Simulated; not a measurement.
## Rb2TlGaI6: an electron-density study

Space group Fm-3m. The cell comes from a database of computed structures, not from a measurement.

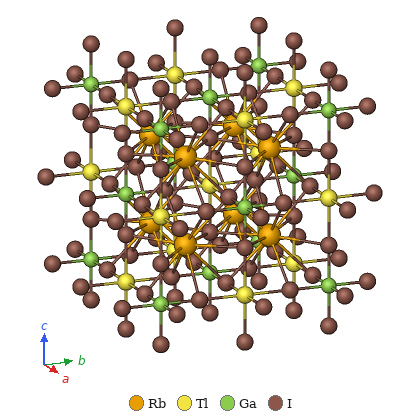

The conventional cell.

Input file:

```
crystal:
  lattice:
    - [0.0, 6.135035, 6.135035]
    - [6.135035, 0.0, 6.135035]
    - [6.135035, 6.135035, 0.0]
  atoms:
    - { symbol: Rb, position: [0.75, 0.75, 0.75] }
    - { symbol: Rb, position: [0.25, 0.25, 0.25] }
    - { symbol: Tl, position: [0.5, 0.5, 0.5] }
    - { symbol: Ga, position: [0.0, 0.0, 0.0] }
    - { symbol: I, position: [0.769461, 0.230539, 0.230539] }
    - { symbol: I, position: [0.230539, 0.230539, 0.769461] }
    - { symbol: I, position: [0.230539, 0.769461, 0.769461] }
    - { symbol: I, position: [0.230539, 0.769461, 0.230539] }
    - { symbol: I, position: [0.769461, 0.230539, 0.769461] }
    - { symbol: I, position: [0.769461, 0.769461, 0.230539] }
basis:
  ecutwfc: 420
  fft_grid_basis: typed
kpoints:
  mp_grid: { grid: [4, 4, 4] }
hamiltonian:
  xc: pbesol
  pseudopotentials: { kind: paw }
scf:
  occupations: { method: gaussian, width: 0.05 }
output:
  forces: true
  stress: true
  eigenvalues: true
  bader: true
  write_density: true
  volumetric_format: npy
  elf: true
```

Run with:

```sh
dft run input.yaml --threads 2 --pin off --max-ram 4096MiB --backend cpu --events-out ev --progress --plain --runs-dir out
```

The picture shows the conventional cell (a = 12.27 Å, b = 12.27 Å, c = 12.27 Å, α = 90.00°, β = 90.00°, γ = 90.00°).

The calculation used DFT PBEsol, scalar-relativistic, plane waves, PAW.

Core electrons are frozen (PAW), so the maps are meaningful between the atoms, not at the nuclei.

## 1. Bonding charge

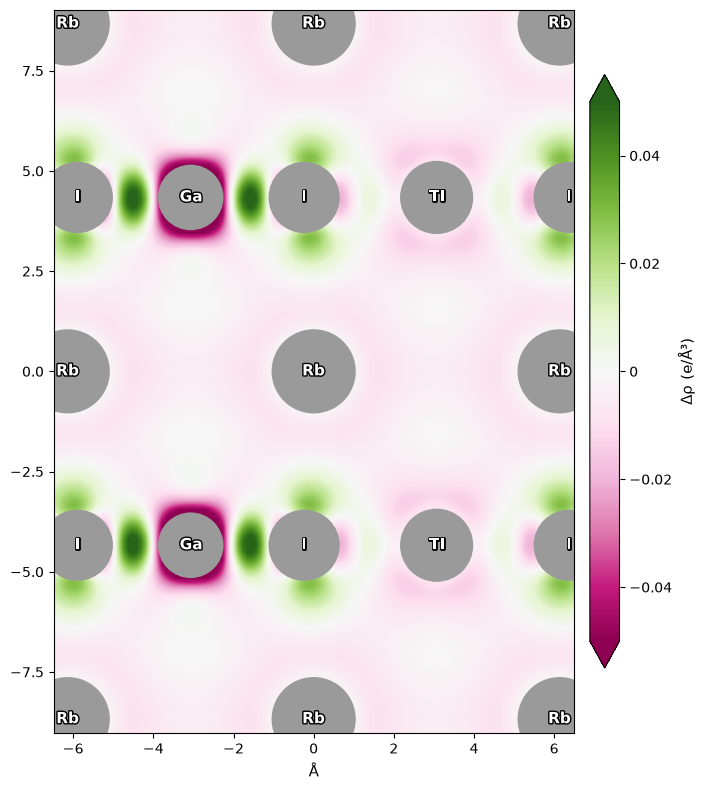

Bonding charge density, ρ(crystal) − Σ ρ(neutral atoms): a map on the (011) plane of the conventional cell, with grey discs over the atomic cores. Cores are masked to 1.0 Å (Rb), 0.9 Å (Tl), 0.8 Å (Ga) and 0.9 Å (I).

> Read the map: where is density gained and where lost?

Ga–I (2.83 Å): Δρ is +0.05 e/Å³ at the midpoint. I–Tl (3.31 Å): Δρ is +0.007 e/Å³ at the midpoint, so little or no bond charge builds up halfway. Over the whole cell, outside the masked cores, the largest gain, 0.06 e/Å³, lies 1.4 Å from an iodine nucleus and 1.5 Å from a gallium one, and the largest loss lies at the edge of the masked core of Ga. In all about 0.15 e an atom is rearranged against the free atoms. Bader charges: Rb +0.89, Tl +0.53, Ga +0.93 and I −0.54 e.

## 2. One group of states

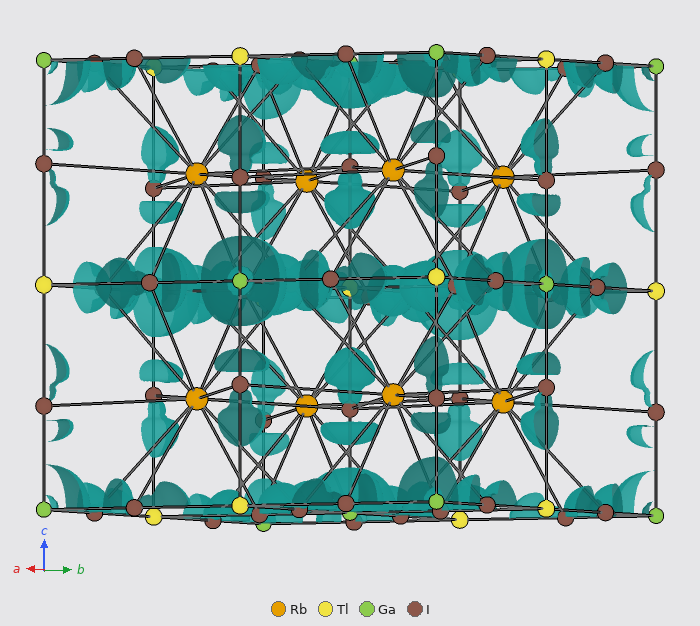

*Density of the Kohn–Sham states from +0.5 to +1.1 eV about the valence-band maximum (the bottom of the conduction band), scaled to one electron a cell: teal surface at 0.01 1/Å³, in the conventional cell seen at an oblique angle.*

> What is the character of these states?

Löwdin projections on the PAW files' atomic orbitals give I 5p (50 %), Ga 4s (30 %) and Tl 6p (15 %).
- In space (atomic cells sized by Bader volumes) the density divides as I about 70 %, Ga about 20 %, Tl about 10 % and Rb little.
- Little of the density lies between the atoms' surroundings.

## 3. Holes and electrons

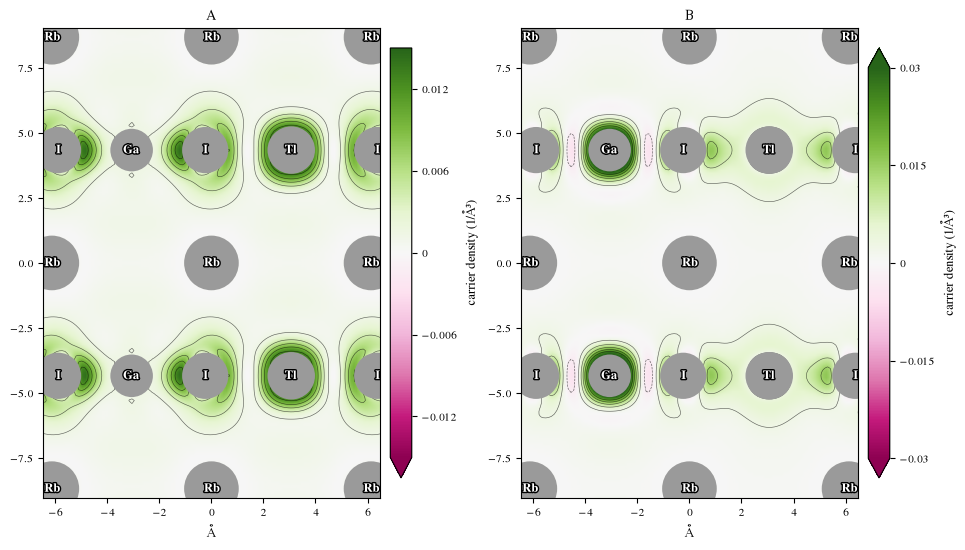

Rb2TlGaI6, doped once with holes and once with electrons (0.5 e in the calculation's cell of 10 atoms, uniform background, atoms fixed). Each panel shows the carrier's density (positive where it sits) on the (101) plane of the conventional cell; grey discs cover the cores. Cores are masked to 1.0 Å (Rb), 0.9 Å (Tl), 0.8 Å (Ga) and 0.9 Å (I).

> Which panel shows the hole and which the electron?

A is the hole: outside the cores it is densest at the edge of the masked core of I; it divides as I about 85 %, Tl about 10 %, Rb little and Ga little. B is the electron: outside the cores it is densest at the edge of the masked core of Ga; it divides as I about 75 %, Ga about 10 %, Tl about 10 % and Rb little. Shares are sums over atomic cells sized by the Bader volumes, which fill 15 % (Rb), under 10 % (Tl), under 10 % (Ga) and 75 % (I) of the cell, so only an excess over these marks a preference; they are shares of the net change, screening included, and the band-edge orbitals themselves can be more concentrated.

## 4. Taking out a sublattice

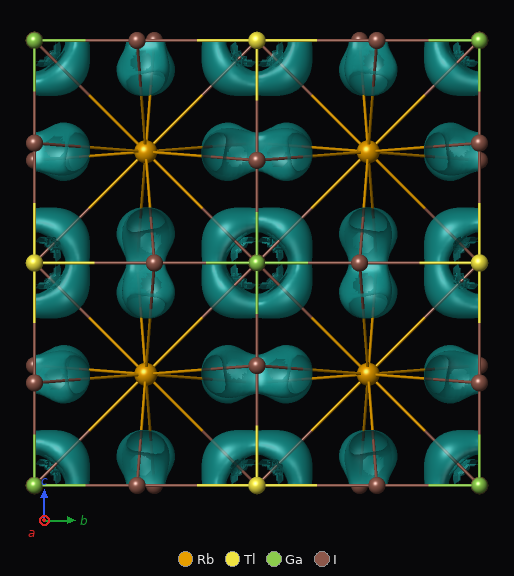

*Density of the crystal less the densities of its Rb sublattice and of the rest (Tl, Ga and I), each computed alone with the atoms in place (the rest with spin, the Rb sublattice without): teal surfaces at +0.006, none at −0.006 e/Å³, in the conventional cell seen along the a axis (the regions close to the nuclei are left out). Cores are masked to 1.0 Å (Rb), 0.9 Å (Tl), 0.8 Å (Ga) and 0.9 Å (I).*

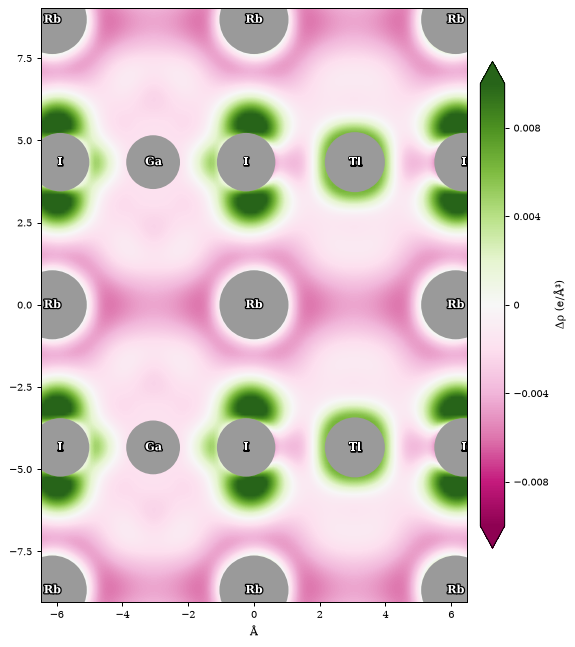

Also shown: a map on the (110) plane of the conventional cell, with grey discs over the atomic cores.

> Which way does charge flow, and where does it go?

Over the whole cell, outside the masked cores, the largest gain, 0.013 e/Å³, lies 1.1 Å from an iodine nucleus, and the largest loss, 0.006 e/Å³, lies 1.7 Å from a rubidium nucleus. About 0.3 e is rearranged for each Rb atom. By Bader's partition Rb carries +0.89 e, so it gives electrons to the rest.

> What is E(crystal) − E(Rb sublattice) − E(rest) for each Rb atom?

E(crystal) − E(Rb sublattice) − E(rest) is −4.3 eV for each Rb atom (negative: bound). The references are the frozen sublattices, not the elements, so this isn't a formation energy. A moment in a sublattice run without spin would make it less negative.

## 5. Putting it together

The hole favours I (85 % of it on 75 % of the volume), in line with the top of the valence band, which is mainly I 5p. A carrier enters the states at the band edge, and screening then spreads part of it over the cell.

Cost: 6 timed runs behind this (inputs of 2 to 10 atoms) needed 6.4 s to 2 min of wall time each (median 60 s), on 2 threads of Arm Neoverse N1. The hosts were shared, so the times are rough. The program was a development build.
